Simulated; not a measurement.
# The band structure of SnS₂

A single layer of SnS₂ with a square cell, 3.1 Å from its lowest to its highest nuclei, a = 3.784 Å in the plane. These bands were taken from a PBE calculation by the program (a plane-wave cutoff of 420 eV and 6 × 6 × 1 k-points). Zero is the top of the valence band.

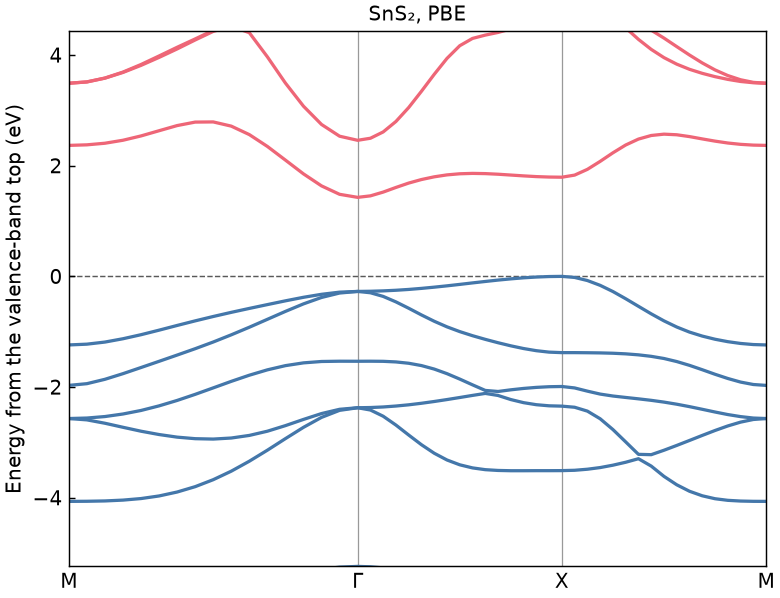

On the lines shown, the highest filled state is at X, the lowest empty one at Γ. That makes an indirect gap of 1.43 eV. Vertical transitions start at 1.70 eV, at Γ. The uppermost set of filled bands, five in number, spans 4.1 eV on these lines. Gaps from PBE tend to fall short of measured ones, often by a third or more. Spin–orbit coupling is left out.

| point | highest filled (eV) | lowest empty (eV) | difference (eV) |
| --- | --- | --- | --- |
| M | −1.24 | 2.37 | 3.61 |
| Γ | −0.27 | 1.43 | 1.70 |
| X | 0.00 | 1.79 | 1.79 |

Measured cost: 2.6 s on 4 threads of Intel Xeon Platinum 8559C (Emerald Rapids), shared host (SCF and bands, PBE, SnS2, 3 atoms, k-mesh 6×6×1, cutoff 420 eV).
